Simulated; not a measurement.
# CrC5: a trial structure relaxed

The task: take a trial cell of CrC5 to zero force and stress.

Computed with an electronic-structure code (DFT PBE, scalar-relativistic, plane waves, PAW, unless a step's input says otherwise).

### 1 The starting structure

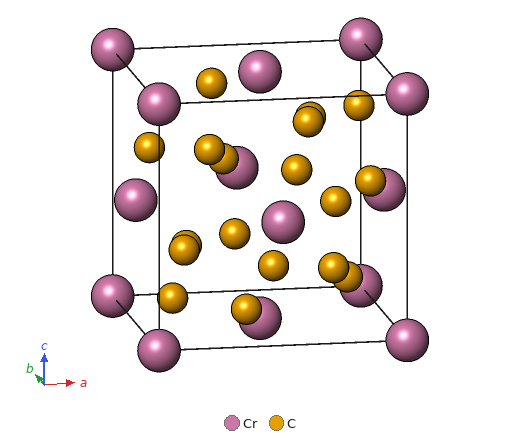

Start, viewed slightly off an axis; chromium pink, carbon amber. Atoms on the faces are drawn again on the opposite ones. The cell drawn here is the conventional one.

As a file:

```xyz
6
Lattice="0.0000 3.3646 3.3646 3.3646 0.0000 3.3646 3.3646 3.3646 0.0000" Properties=species:S:1:pos:R:3 pbc="T T T"
Cr    0.0000    0.0000    0.0000
C     2.5251    4.2040    2.5251
C     1.6823    1.6823    1.6823
C     4.2040    2.5251    2.5251
C     4.2040    4.2040    4.2040
C     2.5251    2.5251    4.2040
```

A structure generator made this guess: species swapped into a database cell of Be5Au (F-43m, No. 216), with C on the Be sites and Cr on the Au sites. Lengths come from tabulated atomic sizes and are only a guess.

### 2 A first look at the guess

input.yaml

```yaml
crystal:
  lattice:
    - [0.0, 3.36455556, 3.36455556]
    - [3.36455556, 0.0, 3.36455556]
    - [3.36455556, 3.36455556, 0.0]
  atoms:
    - { symbol: Cr, position: [0.0, 0.0, 0.0], spin: 3.0 }
    - { symbol: C, position: [0.62475203, 0.1257439, 0.62475203] }
    - { symbol: C, position: [0.25, 0.25, 0.25] }
    - { symbol: C, position: [0.1257439, 0.62475203, 0.62475203] }
    - { symbol: C, position: [0.62475203, 0.62475203, 0.62475203] }
    - { symbol: C, position: [0.62475203, 0.62475203, 0.1257439] }
basis:
  ecutwfc: 420
kpoints:
  mp_grid: { grid: [4, 4, 4] }
hamiltonian:
  xc: pbe
scf:
  occupations: { method: gaussian, width: 0.1 }
  lower_state_search: "off"
output:
  forces: true
  stress: true
  eigenvalues: true
  populations: true
magnetization:
  spin_polarized: true
```

Run with:

```bash
dft run input.yaml --threads 1 --pin off --max-ram 2560MiB --backend cpu --events-out ev --progress --plain --runs-dir out
```

Output (excerpt; [...] marks lines left out):

```text
Warning: RAYON_NUM_THREADS=1 ignored (pool sized by the plan → 1); use --threads N
[...]
Pseudopotentials: kind: paw
Pseudopotential: Cr, paw, valence charge 14, recommended cutoff 420 eV (normal), Cr.paw
Pseudopotential: C, paw, valence charge 4, recommended cutoff 420 eV (normal), C.paw
Functional definition: PBE
[...]
Crystal: 6 atoms, lattice volume = 76.175 Å³
Basis set: ecut = 420 eV, 1459 PW (Γ), exchange–correlation on 64×64×64 points (8 copies of the dense FFT grid, shifted against one another)
Bands: 25, of which v1, the nominal top of the filled ones, is band 17 counted from 1 (16 counted from 0)
Symmetry: 24 space group operations
Space group: F-43m (ITA 216), of the structure as read, at distance tolerance 4.2e-5 Å
[...]
  atom   3  C     -0.00000000     0.00000000     0.00000000
  atom   4  C     -0.09295580     0.09295580     0.09295580
  atom   5  C     -0.09295580    -0.09295580    -0.09295580
  atom   6  C      0.09295580     0.09295580    -0.09295580
[...]
--- Stress (GPa, compression-positive) ---
      -30.554511       0.000000      -0.000000
       -0.000000     -30.554511       0.000000
        0.000000       0.000000     -30.554511
  P = ⅓ Tr σ = -30.5545 GPa (-305.545 kbar)
--- Band table (eV; the first three rows and the last of 16) ---
[... band rows left out ...]
[...]
--- Löwdin populations: 6 sites ---
  site symbol       q [e]    m [muB]
     0     Cr     13.0151     3.5927
     1      C      4.1768    -0.1660
     2      C      4.1631    -0.5059
     3      C      4.1768    -0.1660
     4      C      4.1768    -0.1660
     5      C      4.1768    -0.1660
  spilling = 0.003367 (of n_electrons = 34.000000)
```

Run time: 5.4 s. Hardware: 1 thread of Arm Neoverse V1, shared host; peak memory 0.3 GiB.

Site by site:

```csv
atom,moment in the atom's sphere (μB),Löwdin electrons
Cr1,3.35,13.02
C2,-0.14,4.18
C3,-0.44,4.16
C4,-0.14,4.18
C5,-0.14,4.18
C6,-0.14,4.18
```

The probe gives pressure -30.6 GPa, largest force 0.16 eV/Å, gap on this mesh none (metal). A cheap, loose relaxation comes first.

### 3 Coarse relaxation

input.yaml, as its differences from that of step 2:

```diff
@@ -28 +28,6 @@
   spin_polarized: true
+relax:
+  adjacent_minimum: "off"
+  f_tol: 0.04
+  max_steps: 70
+  cell: { stress_tol: 0.4 }
```

Run with:

```bash
dft run input.yaml --threads 1 --pin off --max-ram 2560MiB --backend cpu --events-out ev --progress --plain --runs-dir out
```

Output:

```text
Warning: RAYON_NUM_THREADS=1 ignored (pool sized by the plan → 1); use --threads N
Engine: dft, aarch64-unknown-linux-gnu
[... 4 set-up lines as earlier in the session ...]
  parameter kappa = 0.804
  parameter beta = 0.06672455060314922
  exchange = pbe_x(kappa = kappa, mu = beta*pi^2/3)
  correlation = pbe_c(beta = beta)
Crystal: 6 atoms, lattice volume = 76.175 Å³
Basis set: ecut = 420 eV, 1459 PW (Γ), exchange–correlation on 64×64×64 points (8 copies of the dense FFT grid, shifted against one another)
Bands: 25, of which v1, the nominal top of the filled ones, is band 17 counted from 1 (16 counted from 0)
[... 2 set-up lines as earlier in the session ...]
Magnetic group: BNS 216.74 (UNI 1576), of the structure as read, at distance tolerance 4.2e-5 Å
k-points: 8 of 64 (time reversal used)
Non-local potential: Cr, projectors of the file, l = 0: 3, l = 1: 2, l = 2: 3, l = 3: 1
Non-local potential: C, projectors of the file, l = 0: 2, l = 1: 2, l = 2: 1
PAW form: soft (Blöchl's): semilocal exchange-correlation on the pseudo side does not see the compensation charge
PAW one-centre angular grid: Cr, 590 points (default); XC on 64 Gauss nodes
PAW one-centre angular grid: C, 110 points (default); XC on 64 Gauss nodes
Initial density: superposition of atomic densities (chi_scale 0.1, normalization cell, long waves kept (reshape's long-wave potential 0.01 eV rms))
Starting moments: Σ|m| = 3 μB on 1 of 6 sites
Initial wavefunctions: pseudopotential atomic-orbital guess
Functional: x = pbe(κ = 0.804, μ = 0.2195149727645171), c = pbe(β = 0.06672455060314922)
SCF iter   1: F=—  HF=-4608.446301 eV  |F-HF|=—  |Δ(HF+E_count)|=         —  Δρ=8.39e-2 (↑8.39e-2 ↓4.17e-2)  dr2=1.71e1  dr2_m=3.94e-1  M=1.779 μB ∫|m|=2.550 μB  β_m=0.30  ethr=3.10e-3  ⟨swp⟩=4.0  Hψ=1320  notcnv=0
preconditioner: auto → Kerker (q_TF=auto, 2.385 Å⁻¹)  [metal: Δε(μ)=0.016 eV  Ē_g=6.518 eV  σ=0.100 eV  W_gap=0.09  n_scr=14 (ndim 8)  ℏωp=21.7 eV  f_vac=0.000  D(μ)=6.74/eV (n_scr^D=64)]
spin=Collinear: Kerker preconditioning applied to the charge; magnetization (m = ρ↑ − ρ↓) channel mixes plain (no charge-response kernel on spin).
SCF iter   2: F=—  HF=-4609.480579 eV  |F-HF|=—  |Δ(HF+E_count)|=    1.03e0  Δρ=1.14e-1 (↑1.14e-1 ↓5.47e-2)  dr2=2.81e1  dr2_m=6.88e-1  M=2.835 μB ∫|m|=3.569 μB  β_m=0.30  ethr=3.10e-3  ⟨swp⟩=2.6  Hψ=950  notcnv=0  defer=25
SCF iter   3: F=—  HF=-4607.673366 eV  |F-HF|=—  |Δ(HF+E_count)|=    1.81e0  Δρ=2.41e-2 (↑2.41e-2 ↓1.75e-2)  dr2=2.55e-1  dr2_m=2.37e-1  M=2.563 μB ∫|m|=3.869 μB  β_m=0.30  ethr=3.10e-3  ⟨swp⟩=2.4  Hψ=965  notcnv=0  defer=21
Mixer restart at iter 3: flushing history
spin-set hold released at iteration 3 (the charge has settled, or the pull on large starting moments outlasts its swing): the magnetisation degrees of freedom join the quasi-Newton model from the next iteration; the mixer history was flushed
SCF iter   4: F=—  HF=-4607.679693 eV  |F-HF|=—  |Δ(HF+E_count)|=   6.33e-3  Δρ=1.67e-2 (↑1.04e-2 ↓1.67e-2)  dr2=2.41e-1  dr2_m=8.79e-2  M=2.413 μB ∫|m|=3.930 μB  β_m=0.46  ethr=7.51e-4  ⟨swp⟩=2.1  Hψ=579  notcnv=0  defer=32
SCF iter   5: F=—  HF=-4607.721464 eV  |F-HF|=—  |Δ(HF+E_count)|=   4.18e-2  Δρ=3.10e-2 (↑3.10e-2 ↓8.39e-3)  dr2=5.80e-1  dr2_m=2.45e-1  M=2.623 μB ∫|m|=4.302 μB  β_m=0.24  ethr=7.09e-4  ⟨swp⟩=2.1  Hψ=512  notcnv=0  defer=32  recentre
SCF iter   6: F=—  HF=-4607.705499 eV  |F-HF|=—  |Δ(HF+E_count)|=   1.60e-2  Δρ=1.43e-2 (↑1.43e-2 ↓1.02e-2)  dr2=5.35e-2  dr2_m=9.30e-2  M=2.522 μB ∫|m|=4.260 μB  β_m=0.58  ethr=7.09e-4  ⟨swp⟩=2.1  Hψ=538  notcnv=0  defer=32
SCF iter   7: F=—  HF=-4607.746608 eV  |F-HF|=—  |Δ(HF+E_count)|=   4.11e-2  Δρ=5.83e-3 (↑5.83e-3 ↓3.81e-3)  dr2=7.19e-2  dr2_m=7.30e-3  M=2.503 μB ∫|m|=4.608 μB  β_m=0.58  ethr=1.57e-4  ⟨swp⟩=2.1  Hψ=667  notcnv=0  defer=32
SCF iter   8: F=—  HF=-4607.742265 eV  |F-HF|=—  |Δ(HF+E_count)|=   4.34e-3  Δρ=2.80e-3 (↑2.80e-3 ↓2.21e-3)  dr2=4.24e-3  dr2_m=3.79e-3  M=2.472 μB ∫|m|=4.701 μB  β_m=0.57  ethr=1.57e-4  ⟨swp⟩=1.9  Hψ=514  notcnv=0  defer=32
SCF iter   9: F=—  HF=-4607.743006 eV  |F-HF|=—  |Δ(HF+E_count)|=   7.40e-4  Δρ=1.26e-3 (↑1.26e-3 ↓1.16e-3)  dr2=1.47e-3  dr2_m=8.12e-4  M=2.468 μB ∫|m|=4.670 μB  β_m=0.79  ethr=1.25e-5  ⟨swp⟩=1.5  Hψ=401  notcnv=0  defer=32
SCF iter  10: F=—  HF=-4607.743891 eV  |F-HF|=—  |Δ(HF+E_count)|=   8.85e-4  Δρ=5.61e-4 (↑3.96e-4 ↓5.61e-4)  dr2=2.37e-4  dr2_m=1.35e-4  M=2.460 μB ∫|m|=4.688 μB  β_m=0.89  ethr=4.32e-6  ⟨swp⟩=2.1  Hψ=518  notcnv=0  defer=32
SCF iter  11: F=—  HF=-4607.744113 eV  |F-HF|=—  |Δ(HF+E_count)|=   2.22e-4  Δρ=4.23e-4 (↑4.23e-4 ↓1.91e-4)  dr2=3.27e-4  dr2_m=2.62e-5  M=2.454 μB ∫|m|=4.705 μB  β_m=0.95  ethr=6.98e-7  ⟨swp⟩=2.1  Hψ=537  notcnv=0  defer=32
SCF iter  12: F=—  HF=-4607.744106 eV  |F-HF|=—  |Δ(HF+E_count)|=   7.34e-6  Δρ=4.48e-5 (↑2.97e-5 ↓4.48e-5)  dr2=1.30e-6  dr2_m=8.63e-7  M=2.448 μB ∫|m|=4.701 μB  β_m=0.97  ethr=6.98e-7  ⟨swp⟩=1.4  Hψ=394  notcnv=0  defer=32
SCF iter  13: F=—  HF=-4607.744125 eV  |F-HF|=—  |Δ(HF+E_count)|=   1.91e-5  Δρ=8.24e-6 (↑8.24e-6 ↓4.00e-6)  dr2=6.00e-8  dr2_m=1.59e-8  M=2.447 μB ∫|m|=4.700 μB  β_m=0.99  ethr=2.94e-10  ⟨swp⟩=5.9  Hψ=1700  notcnv=0
iter 14 did not close the SCF: its close was put off until two iterations running show no level that it waits for move by more than its bar (scf_convergence_deferred on its scf_iter line)
SCF iter  14: F=-4607.744125 eV  HF=-4607.744125 eV  |F-HF|=2.52e-9  |Δ(HF+E_count)|=   7.09e-9  Δρ=1.59e-6 (↑1.59e-6 ↓1.15e-6)  dr2=4.01e-9  dr2_m=7.55e-10  M=2.447 μB ∫|m|=4.700 μB  β_m=0.99  ethr=1.77e-10  ⟨swp⟩=1.8  Hψ=1093  notcnv=0
SCF iter  15: F=-4607.744125 eV  HF=-4607.744125 eV  |F-HF|=1.82e-12  |Δ(HF+E_count)|=  7.13e-10  Δρ=1.82e-7 (↑1.62e-7 ↓1.82e-7)  dr2=3.94e-11  dr2_m=1.12e-11  M=2.447 μB ∫|m|=4.700 μB  ethr=1.18e-11  ⟨swp⟩=1.0  Hψ=997  notcnv=0
SCF 1 converged in 15 iterations: F = -4607.744125 eV  dr2 = 3.94e-11
relax step   1: F+E_penalty+E_count = -4607.74412480 eV  Δ(F+E_penalty+E_count) = +0.000e0 eV  max|allowed force component| = 9.295e-2 eV/Å  Δτ_max = 0.0000 Å  P = -30.555 GPa  Ω = 76.175 Å³  (15 SCF iters, dr2 threshold 1.00e-7 eV, accepted)
[... from here on, the SCF cycles and remarks between the steps are left out ...]
relax step   2: F+E_penalty+E_count = -4609.83604685 eV  Δ(F+E_penalty+E_count) = -2.092e0 eV  max|allowed force component| = 3.334e-1 eV/Å  Δτ_max = 0.0065 Å  P = -31.295 GPa  Ω = 65.569 Å³  energy of the carried Pulay correction = +2.165e-2 eV  (11 SCF iters, dr2 threshold 6.00e-7 eV, accepted)
relax step   3: F+E_penalty+E_count = -4611.82276055 eV  Δ(F+E_penalty+E_count) = -1.987e0 eV  max|allowed force component| = 1.006e0 eV/Å  Δτ_max = 0.0473 Å  P = -26.309 GPa  Ω = 56.113 Å³  energy of the carried Pulay correction = +4.389e-2 eV  (10 SCF iters, dr2 threshold 6.00e-7 eV, accepted)
relax step   4: F+E_penalty+E_count = -4614.18020399 eV  Δ(F+E_penalty+E_count) = -2.357e0 eV  max|allowed force component| = 1.651e0 eV/Å  Δτ_max = 0.1369 Å  P = -14.142 GPa  Ω = 47.468 Å³  energy of the carried Pulay correction = +6.720e-2 eV  (31 SCF iters, dr2 threshold 6.00e-7 eV, accepted)
relax step   5: F+E_penalty+E_count = -4614.06890433 eV  Δ(F+E_penalty+E_count) = +1.113e-1 eV  max|allowed force component| = 3.480e0 eV/Å  Δτ_max = 0.1949 Å  P = +43.993 GPa  Ω = 41.500 Å³  energy of the carried Pulay correction = +8.525e-2 eV  (24 SCF iters, dr2 threshold 6.00e-7 eV, rejected (line search))
relax step   6: F+E_penalty+E_count = -4615.04784484 eV  Δ(F+E_penalty+E_count) = -8.676e-1 eV  max|allowed force component| = 6.958e-1 eV/Å  Δτ_max = 0.0975 Å  P = -4.834 GPa  Ω = 45.850 Å³  energy of the carried Pulay correction = +7.192e-2 eV  (19 SCF iters, accepted)
relax step   7: F+E_penalty+E_count = -4615.12311149 eV  Δ(F+E_penalty+E_count) = -7.527e-2 eV  max|allowed force component| = 4.655e-2 eV/Å  Δτ_max = 0.0343 Å  P = +0.851 GPa  Ω = 45.607 Å³  energy of the carried Pulay correction = +7.264e-2 eV  (17 SCF iters, dr2 threshold 6.00e-7 eV, accepted)
relax step   8: F+E_penalty+E_count = -4615.12316940 eV  Δ(F+E_penalty+E_count) = -5.791e-5 eV  max|allowed force component| = 3.761e-3 eV/Å  Δτ_max = 0.0009 Å  P = -0.023 GPa  Ω = 45.760 Å³  energy of the carried Pulay correction = +7.219e-2 eV  (9 SCF iters, dr2 threshold 6.00e-7 eV, accepted)
relax step   9: F+E_penalty+E_count = -4615.10604496 eV  Δ(F+E_penalty+E_count) = +1.712e-2 eV  max|allowed force component| = 4.585e-3 eV/Å  Δτ_max = 0.0000 Å  P = -0.505 GPa  Ω = 45.760 Å³  stress off target by 5.05e-1 GPa  SCF on the basis re-selected at this cell (its energy is not comparable with the rows above)  (8 SCF iters)
relax step  10: F+E_penalty+E_count = -4615.10668963 eV  Δ(F+E_penalty+E_count) = -6.447e-4 eV  max|allowed force component| = 1.074e-3 eV/Å  Δτ_max = 0.0007 Å  P = +0.018 GPa  Ω = 45.629 Å³  energy of the carried Pulay correction = +4.515e-4 eV  (14 SCF iters, dr2 threshold 6.00e-7 eV, accepted)
relax step  11: F+E_penalty+E_count = -4615.10636345 eV  Δ(F+E_penalty+E_count) = +3.262e-4 eV  max|allowed force component| = 9.934e-4 eV/Å  Δτ_max = 0.0000 Å  P = +0.005 GPa  Ω = 45.629 Å³  stress off target by 5.43e-3 GPa  SCF on the basis re-selected at this cell (its energy is not comparable with the rows above)  (12 SCF iters)
basis re-selected at this cell: Δ(F+E_penalty+E_count) = +3.262e-4 eV, ΔP = -0.012 GPa vs the last step (what re-selecting the basis moved, of the pressure what is left beyond the Pulay correction that the steps carried, after the strain that the cell walked since its last selection, with what the two solves' SCF thresholds leave and, on support functions, any second-order correction that the steps lacked; it is no measure of the basis error at this ecutwfc). This SCF's stress stands 5.43e-3 GPa from its target on what of the cell is left free (relax.cell.stress_tol is 4.00e-1 GPa) and its largest allowed force component is 9.93e-4 eV/Å (relax.f_tol is 4.00e-2 eV/Å): within both
SCF converged after 12 iterations
Magnetization: 0.0004 μB (17.0002 up, 16.9998 down)
Absolute magnetization: 0.0009 μB (∫|ρ↑−ρ↓|, with the PAW one-centre terms)
Spin contamination: 0.0000 ħ² per cell (⟨S²⟩ above its minimum at these occupations)
Per-site moments (μB) at R_I (Å): [(0.0006058107597988649, 0.995846940622029), (-2.5311004282223212e-5, 0.6434219372036245), (-4.2862317965589e-5, 0.9569042723929715), (-2.5311004282158204e-5, 0.6434219372036245), (-2.531100428224532e-5, 0.6434219372036245), (-2.531100428214094e-5, 0.6434219372036245)]
Free energy (F): -4615.106363 eV
Harris-Foulkes:  -4615.106363 eV  (|F-HF|=3.20e-10)
Internal energy: -4615.092633 eV  (E = F + TS)
E sigma→0 (E₀):  -4615.099498 eV
Entropy (-TS):   -0.013730 eV (-2.288 meV/atom)
Fermi energy:    12.961975 eV
--- Per-component energies (eV) ---
  E_band       = -139.592401
  E_kinetic    = 768.468557
  E_local      = -1825.544716  (includes V_loc(G=0)·N_el)
  E_nonlocal   = 216.531541
  E_hartree    = 717.645309
  E_xc         = -375.933674
  E_vxc        = -470.713206  (∫ρ·V_xc dr)
  E_paw        = -1684.584082  (= ΣΔE_a)
  E_vpaw       = -263.624725  (= ΣTr[D̂ρ^β])
  E_aug_tail   = 0.000464  (compensation charges beyond the density's cutoff)
  E_ewald      = -2431.676032
  E_smearing   = -0.013730  (= −TS)
  E_closure    = 0.000000  (closes the sum)
  Σ components = -4615.106363   (vs F -4615.106363, Δ=0.00e0)
--- Forces (eV/Å), atoms counted from 1 ---
  atom   1  Cr    -0.00000000     0.00000000     0.00000000
  atom   2  C     -0.00099342     0.00099342    -0.00099342
  atom   3  C      0.00000000    -0.00000000    -0.00000000
  atom   4  C      0.00099342    -0.00099342    -0.00099342
  atom   5  C      0.00099342     0.00099342     0.00099342
  atom   6  C     -0.00099342    -0.00099342     0.00099342
  max |Σ_I F_I| component: 7.17e-16 eV/Å
--- Stress (GPa, compression-positive) ---
        0.005433       0.000000       0.000000
        0.000000       0.005433      -0.000000
        0.000000      -0.000000       0.005433
  P = ⅓ Tr σ = 0.0054 GPa (0.054 kbar)
--- Band table (eV; the first three rows and the last of 16) ---
  k-point 0 ↑: bands = ["-59.3596", "-30.6910", "-30.6910", "-30.6910", "-8.4728", "1.6840", "3.7301", "3.7301", "3.7301", "7.2446", "7.3998", "7.3998", "7.3998", "8.3465", "8.3465", "13.9768", "13.9768", "13.9768", "14.4740", "14.4740", "14.4740", "15.0585", "15.0585", "21.5058", "21.5058"]
  k-point 1 ↑: bands = ["-59.3594", "-30.6953", "-30.6916", "-30.6916", "-8.2359", "0.3223", "3.2526", "3.2526", "3.8123", "6.8196", "7.9671", "7.9671", "9.1984", "9.1984", "10.7590", "12.2261", "12.9389", "12.9389", "14.3096", "14.3096", "15.0727", "15.6081", "15.6081", "20.1174", "20.1174"]
  k-point 2 ↑: bands = ["-59.3593", "-30.6997", "-30.6922", "-30.6922", "-7.9686", "-0.6410", "2.8954", "2.8954", "3.3888", "8.2460", "8.2571", "8.2571", "10.8017", "10.8017", "11.0063", "12.2866", "12.2866", "13.2321", "13.3522", "13.3522", "14.4487", "15.6719", "15.6719", "19.4647", "19.4647"]
  k-point 7 ↓: bands = ["-59.3585", "-30.6961", "-30.6959", "-30.6937", "-7.8501", "-0.1419", "1.1446", "1.8497", "6.7077", "7.0945", "7.2910", "8.1167", "9.9510", "11.8387", "11.9481", "12.2732", "12.7573", "13.3853", "13.5892", "14.6742", "14.8391", "15.4279", "15.5120", "18.6814", "19.4227"]
--- Relaxed structure (9 steps of the walk, 8 accepted, 2 SCFs on fresh bases) ---
  F+E_penalty+E_count = -4615.10636345 eV   max|allowed force component| = 9.934e-4 eV/Å   (the final SCF, on the basis selected at the relaxed cell)
  cell:  # Å, volume = 45.6292 Å³
    - [4.24650074407694e-33, 2.836205171276049, 2.836205171276049]
    - [2.836205171276049, -2.9705139016382434e-33, 2.836205171276049]
    - [2.836205171276049, 2.836205171276049, 3.12800903570405e-33]
  atoms:
    - { symbol: Cr, position: [3.6311489949856095e-17, 3.5948967345519555e-17, 3.564820785155146e-17] }
    - { symbol: C, position: [0.5972208194519708, 0.2083375416440879, 0.5972208194519708] }
    - { symbol: C, position: [0.25, 0.25, 0.25] }
    - { symbol: C, position: [0.2083375416440879, 0.5972208194519708, 0.5972208194519708] }
    - { symbol: C, position: [0.5972208194519708, 0.5972208194519708, 0.5972208194519708] }
    - { symbol: C, position: [0.5972208194519708, 0.5972208194519708, 0.2083375416440879] }
--- Löwdin populations: 6 sites ---
  site symbol       q [e]    m [muB]
     0     Cr     13.2123     0.0006
     1      C      4.0963    -0.0000
     2      C      4.1854    -0.0000
     3      C      4.0963    -0.0000
     4      C      4.0963    -0.0000
     5      C      4.0963    -0.0000
  spilling = 0.006385 (of n_electrons = 34.000000)
```

It took 62 s on 1 thread of Arm Neoverse V1, shared host; peak memory 0.35 GiB.

Step by step:

| step | E - E(step 1) (eV/cell) | largest force component (eV/Å) | pressure (GPa) | volume (Å³) |
| --- | --- | --- | --- | --- |
| 1 | 0.0000 | 0.0930 | -30.55 | 76.18 |
| 2 | -2.0919 | 0.3334 | -31.29 | 65.57 |
| 3 | -4.0786 | 1.0061 | -26.31 | 56.11 |
| 4 | -6.4361 | 1.6510 | -14.14 | 47.47 |
| 5 | -6.3248 | 3.4803 | 43.99 | 41.50 |
| 6 | -7.3037 | 0.6958 | -4.83 | 45.85 |
| 7 | -7.3790 | 0.0466 | 0.85 | 45.61 |
| 8 | -7.3790 | 0.0038 | -0.02 | 45.76 |
| 9 | -7.3619 | 0.0046 | -0.50 | 45.76 |
| 10 | -7.3626 | 0.0011 | 0.02 | 45.63 |
| 11 | -7.3622 | 0.0010 | 0.01 | 45.63 |

Step 1 is the start. Steps 9, 11 each repeat the geometry before them on a plane-wave basis chosen anew, so the energy can jump there without any move. Step 5 was tried and not accepted.

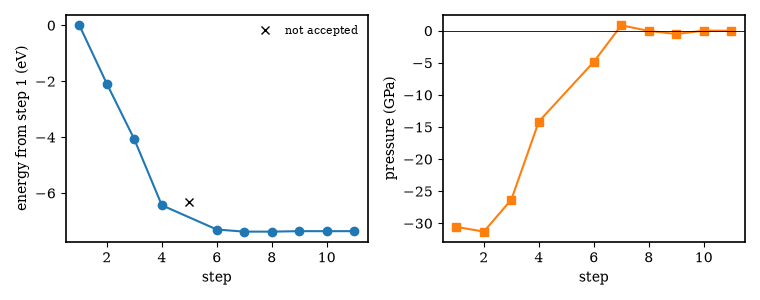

Energy and pressure along the relaxation.

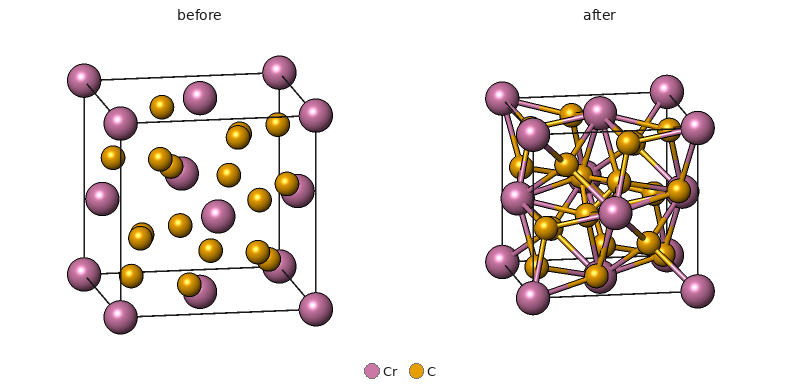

Before and after, at one scale.

Lengths and angles in the start's conventional setting:

|  | before | after | change |
| --- | --- | --- | --- |
| a (Å) | 6.729 | 5.672 | -15.7 % |
| b (Å) | 6.729 | 5.672 | -15.7 % |
| c (Å) | 6.729 | 5.672 | -15.7 % |
| volume (Å³/atom) | 12.70 | 7.60 | -40.1 % |
| shortest distance (Å) | 2.374 | 1.560 | -34.3 % |
| space group (0.01 Å) | F-43m | F-43m | same |

Forces and stress were held to the start's 24 operations: a distortion of lower symmetry was not tested.

Site by site:

```csv
atom,Löwdin electrons
Cr1,13.21
C2,4.10
C3,4.19
C4,4.10
C5,4.10
C6,4.10
```

The Löwdin counts miss 0.22 of the 34 electrons, which the atomic orbitals do not span, so they are no charges.

(Continued in part 2 of 3.)
